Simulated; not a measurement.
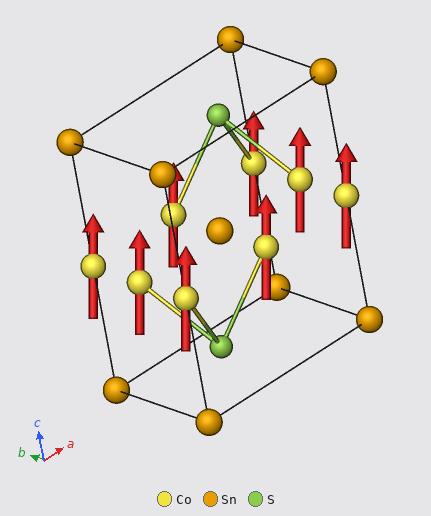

Shown here is a ball-and-stick view of the crystal, taken slightly off an axis. The edges of the cell (the run's own, in a reduced setting) are marked. Arrows are the site magnetic moments above 0.25 μB (those induced on non-metal atoms are left out); longer means larger, and red and blue are up and down (without spin-orbit coupling the axis itself is arbitrary).

This is the lowest state found for Co3Sn2S2. Setup: DFT, PAW plane waves, r2SCAN; a kinetic-energy cutoff of 500 eV, k-points about 0.28 Å⁻¹ apart, Fermi-Dirac smearing of 0.1 eV, collinear spins.

### Characterise the magnetic order.

Ferromagnetic (within this cell). Site moments: 3 Co +0.5 μB. The net spin moment of the whole cell is 1.1 μB, including what lies between the atoms and on sites without an arrow.

Shown is a structure as deposited in the Crystallography Open Database, scaled to 104.0 % of the listed volume, as it stood before any relaxation. It was the input of a calculation with the program.

At this level of theory the cell isn't at rest (stretched, at -7 GPa), so its distances can differ from those at equilibrium, the more so the softer the solid, and its magnetic state may change on relaxation.

The run behind this (7 atoms in its input) took 3.2 min of wall time on one thread (processor not recorded). The program was a development build.
